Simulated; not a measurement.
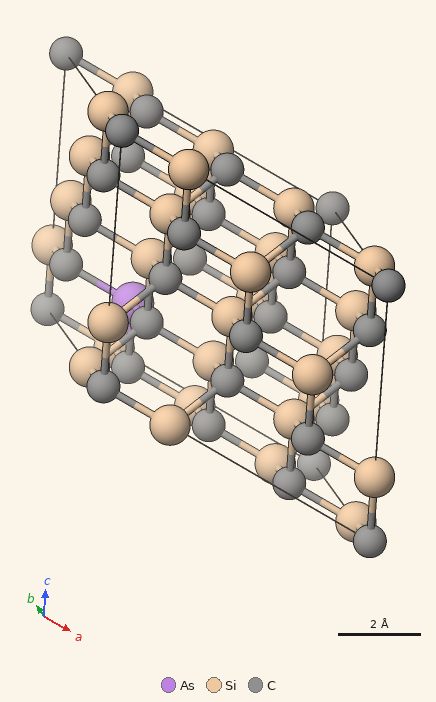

**Figure 1.** The structure as given in the input (ball-and-stick view of the cell of the calculation, seen slightly off an axis).

**Run report: Si₁₅AsC₁₆, geometry relaxation (part 1 of 3)**

- system: Si₁₅AsC₁₆ (defect cell, 32 atoms in the cell)
- method: DFT PBE, scalar-relativistic, plane waves, PAW, spin-polarised

The structure derives from a Materials Project entry. It belongs to a series of runs on one base structure; here: As_Si, charge +0, atoms relaxed at the host's cell.

**Input**
```yaml
crystal:
  lattice:
    - [-4.3797259396, -4.3797259396, 4.3797259396]
    - [4.3797259396, -4.3797259396, -4.3797259396]
    - [4.3797259396, 4.3797259396, 4.3797259396]
  atoms:
    - { symbol: As, position: [0.25, 0.75, 0.25], spin: 0.2 }
    - { symbol: Si, position: [0.0, 0.75, 0.5] }
    - { symbol: Si, position: [0.5, 0.5, 0.25] }
    - { symbol: Si, position: [0.25, 0.5, 0.5] }
    - { symbol: Si, position: [0.0, 0.5, 0.75] }
    - { symbol: Si, position: [0.75, 0.75, 0.75] }
    - { symbol: Si, position: [0.5, 0.75, 0.0] }
    - { symbol: Si, position: [0.0, 0.0, 0.25] }
    - { symbol: Si, position: [0.75, 0.25, 0.25] }
    - { symbol: Si, position: [0.5, 0.25, 0.5] }
    - { symbol: Si, position: [0.25, 0.25, 0.75] }
    - { symbol: Si, position: [0.0, 0.25, 0.0] }
    - { symbol: Si, position: [0.75, 0.5, 0.0] }
    - { symbol: Si, position: [0.75, 0.0, 0.5] }
    - { symbol: Si, position: [0.5, 0.0, 0.75] }
    - { symbol: Si, position: [0.25, 0.0, 0.0] }
    - { symbol: C, position: [0.25, 0.5, 0.25], spin: 0.2 }
    - { symbol: C, position: [0.0, 0.5, 0.5] }
    - { symbol: C, position: [0.5, 0.25, 0.25] }
    - { symbol: C, position: [0.25, 0.25, 0.5] }
    - { symbol: C, position: [0.0, 0.25, 0.75] }
    - { symbol: C, position: [0.75, 0.5, 0.75] }
    - { symbol: C, position: [0.5, 0.5, 0.0] }
    - { symbol: C, position: [1.0, 0.75, 0.25], spin: 0.2 }
    - { symbol: C, position: [0.75, 0.0, 0.25] }
    - { symbol: C, position: [0.5, 0.0, 0.5], spin: 0.2 }
    - { symbol: C, position: [0.25, 0.0, 0.75] }
    - { symbol: C, position: [0.0, 0.0, 0.0] }
    - { symbol: C, position: [0.75, 0.25, 0.0] }
    - { symbol: C, position: [0.75, 0.75, 0.5] }
    - { symbol: C, position: [0.5, 0.75, 0.75] }
    - { symbol: C, position: [0.25, 0.75, 0.0], spin: 0.2 }
  host:
    lattice:
      - [0.0, 2.1898629698, 2.1898629698]
      - [2.1898629698, 0.0, 2.1898629698]
      - [2.1898629698, 2.1898629698, 0.0]
    atoms:
      - { symbol: Si, position: [0.25, 0.25, 0.25] }
      - { symbol: C, position: [0.0, 0.0, 0.0] }
basis:
  ecutwfc: 420
  xc_grid: 2
kpoints:
  mp_grid: { grid: [2, 2, 2], shift: [0.5, 0.5, 0.5] }
hamiltonian:
  xc: pbe
scf:
  occupations: { method: gaussian, width: 0.02 }
  lower_state_search: "off"
output:
  forces: true
  stress: false
  eigenvalues: true
  populations: true
  charged_corrections:
    defect_position: [0.25, 0.75, 0.25]
    epsilon: [[10.3875, 0.0, 0.0], [0.0, 10.3875, 0.0], [0.0, 0.0, 10.3875]]
  write_density: true
  write_potential: true
  elf: true
  volumetric_format: npy
magnetization:
  spin_polarized: true
relax:
  adjacent_minimum: "off"
  f_tol: 0.03
  max_steps: 40
```

Run as:
```bash
dft run input.yaml --threads 8 --pin off --max-ram 16384MiB --backend cpu --events-out ev --progress --plain --runs-dir out
```

**Output**
```
Engine: dft, aarch64-unknown-linux-gnu
Pseudopotentials: kind: paw
Pseudopotential: As, paw, valence charge 15, recommended cutoff 420 eV (normal), As.paw
Pseudopotential: Si, paw, valence charge 4, recommended cutoff 420 eV (normal), Si.paw
Pseudopotential: C, paw, valence charge 4, recommended cutoff 420 eV (normal), C.paw
Functional definition: PBE
  parameter kappa = 0.804
  parameter beta = 0.06672455060314922
  exchange = pbe_x(kappa = kappa, mu = beta*pi^2/3)
  correlation = pbe_c(beta = beta)
Crystal: 32 atoms, lattice volume = 336.048 Å³
Basis set: ecut = 420 eV, 6603 PW (Γ), exchange–correlation on 108×108×108 points (8 copies of the dense FFT grid, shifted against one another)
Bands: 102, of which v1, the nominal top of the filled ones, is band 70 counted from 1 (69 counted from 0)
Symmetry: 24 space group operations
Space group: I-43m (ITA 217), of the structure as read, at distance tolerance 7.0e-5 Å
Magnetic group: BNS 217.78 (UNI 1580), of the structure as read, at distance tolerance 7.0e-5 Å
k-points: 2 of 8 (time reversal used)
Non-local potential: As, projectors of the file, l = 0: 2, l = 1: 2, l = 2: 3, l = 3: 1
Non-local potential: Si, projectors of the file, l = 0: 2, l = 1: 2, l = 2: 2
Non-local potential: C, projectors of the file, l = 0: 2, l = 1: 2, l = 2: 1
PAW form: soft (Blöchl's): semilocal exchange-correlation on the pseudo side does not see the compensation charge
PAW one-centre angular grid: As, 590 points (default); XC on 64 Gauss nodes
PAW one-centre angular grid: Si, 110 points (default); XC on 64 Gauss nodes
PAW one-centre angular grid: C, 110 points (default); XC on 64 Gauss nodes
Initial density: superposition of atomic densities (chi_scale 0.1, normalization cell)
Starting moments: Σ|m| = 1 μB on 5 of 32 sites
Initial wavefunctions: pseudopotential atomic-orbital guess
Functional: x = pbe(κ = 0.804, μ = 0.2195149727645171), c = pbe(β = 0.06672455060314922)
SCF iter   1: F=—  HF=-18438.908415 eV  |F-HF|=—  |Δ(HF+E_count)|=         —  Δρ=7.51e-2 (↑7.26e-2 ↓7.51e-2)  dr2=9.08e1  dr2_m=8.91e-2  M=0.362 μB ∫|m|=0.385 μB  β_m=0.30  ethr=3.10e-3  ⟨swp⟩=6.5  Hψ=1856  notcnv=0  defer=8
preconditioner: auto → Kerker (q_TF=auto, 2.355 Å⁻¹)  [metal: Δε(μ)=0.021 eV  Ē_g=12.802 eV  σ=0.020 eV  W_gap=0.48  n_scr=78 (ndim 8)  ℏωp=23.0 eV  f_vac=0.000  D(μ)=29.54/eV (n_scr^D=368)]
spin=Collinear: Kerker preconditioning applied to the charge; magnetization (m = ρ↑ − ρ↓) channel mixes plain (no charge-response kernel on spin).
SCF iter   2: F=—  HF=-18422.065064 eV  |F-HF|=—  |Δ(HF+E_count)|=    1.68e1  Δρ=4.67e-2 (↑4.49e-2 ↓4.67e-2)  dr2=3.54e1  dr2_m=4.50e-2  M=0.418 μB ∫|m|=0.428 μB  β_m=0.30  ethr=3.10e-3  ⟨swp⟩=3.0  Hψ=762  notcnv=0  defer=108
preconditioner: auto → Resta (q_TF=auto, 2.355 Å⁻¹)  ε∞=4.4  [insulator: Δε(μ)=0.027 eV  Ē_g=12.462 eV  σ=0.020 eV  W_gap=0.56  n_scr=78 (ndim 8)  ℏωp=23.0 eV  f_vac=0.000  D(μ)=26.20/eV (n_scr^D=320)  ε∞_Penn≈4.4]
spin=Collinear: Resta preconditioning applied to the charge; magnetization (m = ρ↑ − ρ↓) channel mixes plain (no charge-response kernel on spin).
SCF iter   3: F=—  HF=-18411.871652 eV  |F-HF|=—  |Δ(HF+E_count)|=    1.02e1  Δρ=1.46e-2 (↑1.46e-2 ↓1.46e-2)  dr2=1.80e0  dr2_m=2.44e-2  M=0.477 μB ∫|m|=0.506 μB  β_m=0.30  ethr=3.10e-3  ⟨swp⟩=4.2  Hψ=659  notcnv=0  defer=108
SCF iter   4: F=—  HF=-18411.671024 eV  |F-HF|=—  |Δ(HF+E_count)|=   2.01e-1  Δρ=4.57e-3 (↑4.57e-3 ↓4.29e-3)  dr2=1.41e-1  dr2_m=1.23e-2  M=0.497 μB ∫|m|=0.501 μB  β_m=0.30  ethr=1.30e-3  ⟨swp⟩=2.8  Hψ=849  notcnv=0  defer=108
SCF iter   5: F=—  HF=-18411.686018 eV  |F-HF|=—  |Δ(HF+E_count)|=   1.50e-2  Δρ=2.05e-3 (↑1.85e-3 ↓2.05e-3)  dr2=1.89e-2  dr2_m=6.62e-3  M=0.500 μB ∫|m|=0.504 μB  β_m=0.30  ethr=1.02e-4  ⟨swp⟩=3.2  Hψ=577  notcnv=0  defer=108
SCF iter   6: F=—  HF=-18411.691984 eV  |F-HF|=—  |Δ(HF+E_count)|=   5.97e-3  Δρ=1.21e-3 (↑1.20e-3 ↓1.21e-3)  dr2=2.11e-3  dr2_m=3.64e-3  M=0.500 μB ∫|m|=0.505 μB  β_m=0.30  ethr=1.36e-5  ⟨swp⟩=2.0  Hψ=708  notcnv=0  defer=108
SCF iter   7: F=—  HF=-18411.693730 eV  |F-HF|=—  |Δ(HF+E_count)|=   1.75e-3  Δρ=8.63e-4 (↑7.99e-4 ↓8.63e-4)  dr2=5.79e-4  dr2_m=2.02e-3  M=0.500 μB ∫|m|=0.506 μB  β_m=0.30  ethr=1.52e-6  ⟨swp⟩=2.0  Hψ=598  notcnv=0  defer=108
Mixer restart at iter 7: flushing history
spin-set hold released at iteration 7 (site moments contracting): the magnetisation degrees of freedom join the quasi-Newton model from the next iteration; the mixer history was flushed
SCF iter   8: F=—  HF=-18411.694576 eV  |F-HF|=—  |Δ(HF+E_count)|=   8.46e-4  Δρ=6.44e-4 (↑5.97e-4 ↓6.44e-4)  dr2=2.75e-4  dr2_m=1.13e-3  M=0.500 μB ∫|m|=0.508 μB  β_m=0.65  ethr=4.17e-7  ⟨swp⟩=2.0  Hψ=547  notcnv=0  defer=108
SCF iter   9: F=—  HF=-18411.695929 eV  |F-HF|=—  |Δ(HF+E_count)|=   1.35e-3  Δρ=9.57e-5 (↑9.57e-5 ↓8.34e-5)  dr2=1.12e-5  dr2_m=2.27e-5  M=0.500 μB ∫|m|=0.516 μB  β_m=0.68  ethr=1.98e-7  ⟨swp⟩=2.0  Hψ=568  notcnv=0  defer=108
iter 10 did not close the SCF: its close was put off for a magnetic moment that had not settled (scf_convergence_deferred on its scf_iter line)
SCF iter  10: F=-18411.695968 eV  HF=-18411.695964 eV  |F-HF|=4.61e-6  |Δ(HF+E_count)|=   3.45e-5  Δρ=4.02e-5 (↑3.50e-5 ↓4.02e-5)  dr2=1.00e-6  dr2_m=4.13e-6  M=0.500 μB ∫|m|=0.519 μB  β_m=0.80  ethr=8.04e-9  ⟨swp⟩=20.8  Hψ=4308  notcnv=0
iter 11 did not close the SCF: its close was put off for a magnetic moment that had not settled (scf_convergence_deferred on its scf_iter line)
SCF iter  11: F=-18411.695971 eV  HF=-18411.695971 eV  |F-HF|=4.44e-8  |Δ(HF+E_count)|=   7.33e-6  Δρ=7.25e-6 (↑7.25e-6 ↓3.78e-6)  dr2=1.22e-7  dr2_m=7.38e-8  M=0.500 μB ∫|m|=0.522 μB  β_m=0.80  ethr=7.22e-10  ⟨swp⟩=8.0  Hψ=2762  notcnv=0
SCF iter  12: F=-18411.695971 eV  HF=-18411.695971 eV  |F-HF|=5.15e-9  |Δ(HF+E_count)|=   6.42e-8  Δρ=1.58e-6 (↑7.71e-7 ↓1.58e-6)  dr2=1.08e-8  dr2_m=2.97e-9  M=0.500 μB ∫|m|=0.522 μB  ethr=8.78e-11  ⟨swp⟩=6.0  Hψ=2174  notcnv=0
SCF 1 converged in 12 iterations: F = -18411.695971 eV  dr2 = 1.08e-8
  greatest PAW one-centre occupation: 0.999 electrons in one spin orbital (limit 2), on the As atom at site 0 (counted from 0), in its partial waves of l = 2
relax step   1: F+E_penalty+E_count = -18411.69597099 eV  Δ(F+E_penalty+E_count) = +0.000e0 eV  max|allowed force component| = 4.388e-1 eV/Å  Δτ_max = 0.0000 Å  (12 SCF iters, dr2 threshold 2.25e-5 eV, accepted)
Initial density: handed on by an earlier stage of this run
Starting moments: Σ|m| = 1 μB on 5 of 32 sites; this step starts from the density that it was given
Initial wavefunctions: those handed on with the density
iter 1 solved again at ethr=3.30e-5 eV; its pass at ethr=3.10e-3 eV (dr2=4.58e-2 eV) is discarded
SCF iter   1: F=—  HF=-18411.842271 eV  |F-HF|=—  |Δ(HF+E_count)|=         —  Δρ=1.98e-3 (↑1.83e-3 ↓1.98e-3)  dr2=4.50e-2  dr2_m=6.61e-5  M=0.500 μB ∫|m|=0.520 μB  β_m=0.30  ethr=3.30e-5  ⟨swp⟩=2.0  Hψ=1156  notcnv=0  defer=108
preconditioner: auto → Resta (q_TF=auto, 2.355 Å⁻¹)  ε∞=4.7  [insulator: Δε(μ)=0.095 eV  Ē_g=11.943 eV  σ=0.020 eV  W_gap=0.67  n_scr=78 (ndim 8)  ℏωp=23.0 eV  f_vac=0.000  D(μ)=19.28/eV (n_scr^D=200)  ε∞_Penn≈4.7]
spin=Collinear: Resta preconditioning applied to the charge; magnetization (m = ρ↑ − ρ↓) channel mixes plain (no charge-response kernel on spin).
SCF iter   2: F=—  HF=-18411.834318 eV  |F-HF|=—  |Δ(HF+E_count)|=   7.95e-3  Δρ=1.28e-3 (↑1.16e-3 ↓1.28e-3)  dr2=1.80e-2  dr2_m=3.77e-5  M=0.500 μB ∫|m|=0.521 μB  β_m=0.55  ethr=3.24e-5  ⟨swp⟩=2.0  Hψ=307  notcnv=0  defer=108
SCF iter   3: F=—  HF=-18411.829003 eV  |F-HF|=—  |Δ(HF+E_count)|=   5.32e-3  Δρ=2.52e-4 (↑2.32e-4 ↓2.52e-4)  dr2=7.13e-4  dr2_m=3.02e-6  M=0.500 μB ∫|m|=0.522 μB  β_m=0.63  ethr=1.30e-5  ⟨swp⟩=2.0  Hψ=580  notcnv=0  defer=108
SCF iter   4: F=—  HF=-18411.828799 eV  |F-HF|=—  |Δ(HF+E_count)|=   2.03e-4  Δρ=6.50e-5 (↑6.50e-5 ↓6.23e-5)  dr2=5.93e-5  dr2_m=1.51e-7  M=0.500 μB ∫|m|=0.522 μB  β_m=0.80  ethr=5.13e-7  ⟨swp⟩=2.5  Hψ=608  notcnv=0  defer=108
SCF iter   5: F=-18411.828803 eV  HF=-18411.828802 eV  |F-HF|=5.48e-7  |Δ(HF+E_count)|=   3.17e-6  Δρ=1.00e-5 (↑9.78e-6 ↓1.00e-5)  dr2=1.06e-6  dr2_m=2.17e-9  M=0.500 μB ∫|m|=0.522 μB  ethr=8.66e-9  ⟨swp⟩=18.0  Hψ=3903  notcnv=0
SCF 2 converged in 5 iterations: F = -18411.828803 eV  dr2 = 1.06e-6
  Residual-converged pass: ⟨swp⟩=1.0  Hψ=424  notcnv=0  max |occ|·‖R‖ = 6.9e-9 eV (tolerance 1.0e-8 eV)  dr2=1.06e-6  dr2_m=2.17e-9  dr2_onsite=2.81e-8  max |Δocc| = 0.0e0
relax step   2: F+E_penalty+E_count = -18411.82880297 eV  Δ(F+E_penalty+E_count) = -1.328e-1 eV  max|allowed force component| = 1.956e-1 eV/Å  Δτ_max = 0.0271 Å  (5 SCF iters, dr2 threshold 1.20e-5 eV, accepted)
SCF iter   1: F=—  HF=-18411.856593 eV  |F-HF|=—  |Δ(HF+E_count)|=         —  Δρ=1.27e-3 (↑1.18e-3 ↓1.27e-3)  dr2=2.17e-2  dr2_m=2.79e-5  M=0.500 μB ∫|m|=0.521 μB  β_m=0.30  ethr=1.20e-4  ⟨swp⟩=3.0  Hψ=851  notcnv=0  defer=110
preconditioner: auto → Resta (q_TF=auto, 2.355 Å⁻¹)  ε∞=4.7  [insulator: Δε(μ)=0.095 eV  Ē_g=11.933 eV  σ=0.020 eV  W_gap=0.67  n_scr=78 (ndim 8)  ℏωp=23.0 eV  f_vac=0.000  D(μ)=19.28/eV (n_scr^D=200)  ε∞_Penn≈4.7]
spin=Collinear: Resta preconditioning applied to the charge; magnetization (m = ρ↑ − ρ↓) channel mixes plain (no charge-response kernel on spin).
SCF iter   2: F=—  HF=-18411.852834 eV  |F-HF|=—  |Δ(HF+E_count)|=   3.76e-3  Δρ=8.02e-4 (↑7.31e-4 ↓8.02e-4)  dr2=7.70e-3  dr2_m=1.58e-5  M=0.500 μB ∫|m|=0.521 μB  β_m=0.52  ethr=1.56e-5  ⟨swp⟩=1.0  Hψ=472  notcnv=0  defer=110
SCF iter   3: F=—  HF=-18411.850781 eV  |F-HF|=—  |Δ(HF+E_count)|=   2.05e-3  Δρ=1.58e-4 (↑1.46e-4 ↓1.58e-4)  dr2=2.49e-4  dr2_m=1.64e-6  M=0.500 μB ∫|m|=0.522 μB  β_m=0.64  ethr=5.54e-6  ⟨swp⟩=2.0  Hψ=541  notcnv=0  defer=110
SCF iter   4: F=—  HF=-18411.850678 eV  |F-HF|=—  |Δ(HF+E_count)|=   1.03e-4  Δρ=3.90e-5 (↑3.90e-5 ↓3.67e-5)  dr2=2.26e-5  dr2_m=1.27e-7  M=0.500 μB ∫|m|=0.522 μB  β_m=0.78  ethr=1.79e-7  ⟨swp⟩=2.0  Hψ=530  notcnv=0  defer=110
SCF iter   5: F=-18411.850678 eV  HF=-18411.850679 eV  |F-HF|=1.01e-6  |Δ(HF+E_count)|=   1.17e-6  Δρ=7.37e-6 (↑7.05e-6 ↓7.37e-6)  dr2=6.21e-7  dr2_m=1.07e-9  M=0.500 μB ∫|m|=0.522 μB  ethr=1.72e-9  ⟨swp⟩=17.0  Hψ=3840  notcnv=0
SCF 3 converged in 5 iterations: F = -18411.850678 eV  dr2 = 6.21e-7
relax step   3: F+E_penalty+E_count = -18411.85067766 eV  Δ(F+E_penalty+E_count) = -2.187e-2 eV  max|allowed force component| = 1.495e-2 eV/Å  Δτ_max = 0.0176 Å  (5 SCF iters, dr2 threshold 2.39e-6 eV, accepted)
iter 1 solved again at ethr=4.46e-10 eV; its pass at ethr=3.10e-3 eV (dr2=6.20e-7 eV) is discarded
SCF iter   1: F=—  HF=-18411.850679 eV  |F-HF|=—  |Δ(HF+E_count)|=         —  Δρ=7.37e-6 (↑7.05e-6 ↓7.37e-6)  dr2=6.20e-7  dr2_m=1.07e-9  M=0.500 μB ∫|m|=0.522 μB  β_m=0.30  ethr=4.46e-10  ⟨swp⟩=1.0  Hψ=976  notcnv=0
preconditioner: auto → Resta (q_TF=auto, 2.355 Å⁻¹)  ε∞=4.7  [insulator: Δε(μ)=0.095 eV  Ē_g=11.930 eV  σ=0.020 eV  W_gap=0.67  n_scr=78 (ndim 8)  ℏωp=23.0 eV  f_vac=0.000  D(μ)=19.28/eV (n_scr^D=200)  ε∞_Penn≈4.7]
spin=Collinear: Resta preconditioning applied to the charge; magnetization (m = ρ↑ − ρ↓) channel mixes plain (no charge-response kernel on spin).
SCF iter   2: F=—  HF=-18411.850678 eV  |F-HF|=—  |Δ(HF+E_count)|=   3.74e-7  Δρ=5.14e-6 (↑4.96e-6 ↓5.14e-6)  dr2=2.71e-7  dr2_m=6.73e-10  M=0.500 μB ∫|m|=0.522 μB  β_m=0.42  ethr=4.46e-10  ⟨swp⟩=2.0  Hψ=519  notcnv=0
iter 3 did not close the SCF: its close was put off for a magnetic moment that had not settled (scf_convergence_deferred on its scf_iter line)
SCF iter   3: F=-18411.850678 eV  HF=-18411.850678 eV  |F-HF|=4.06e-8  |Δ(HF+E_count)|=   2.52e-8  Δρ=2.63e-6 (↑2.58e-6 ↓2.63e-6)  dr2=7.82e-8  dr2_m=2.01e-10  M=0.500 μB ∫|m|=0.522 μB  β_m=0.71  ethr=7.19e-11  ⟨swp⟩=6.2  Hψ=2164  notcnv=0
SCF iter   4: F=-18411.850678 eV  HF=-18411.850678 eV  |F-HF|=9.82e-11  |Δ(HF+E_count)|=   5.10e-8  Δρ=2.34e-7 (↑2.23e-7 ↓2.34e-7)  dr2=5.90e-10  dr2_m=2.43e-12  M=0.500 μB ∫|m|=0.522 μB  ethr=5.62e-11  ⟨swp⟩=5.0  Hψ=1975  notcnv=0
SCF 4 converged in 4 iterations: F = -18411.850678 eV  dr2 = 5.90e-10
relax step   4: F+E_penalty+E_count = -18411.85067837 eV  Δ(F+E_penalty+E_count) = -7.137e-7 eV  max|allowed force component| = 1.491e-2 eV/Å  Δτ_max = 0.0000 Å  (4 SCF iters, accepted)
```

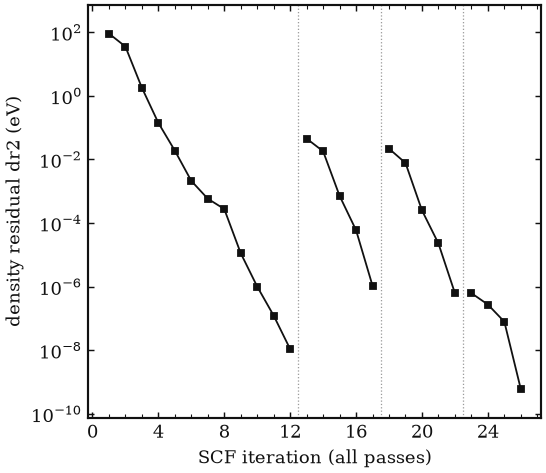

**Figure 2.** Convergence of the self-consistent field: density residual dr2 against the SCF iteration. The dotted lines part the SCF passes of the relaxation: geometry steps, rejected trials and re-solves on a re-selected basis. The passes take 12, 5, 5 and 4 iterations.

Time and hardware: the PBE relaxation behind this (32 atoms in its input) needed 14 s of wall time on 8 threads of Arm Neoverse V2, with a peak memory of 1 GiB. The machine was shared with other jobs. The program was a development build.
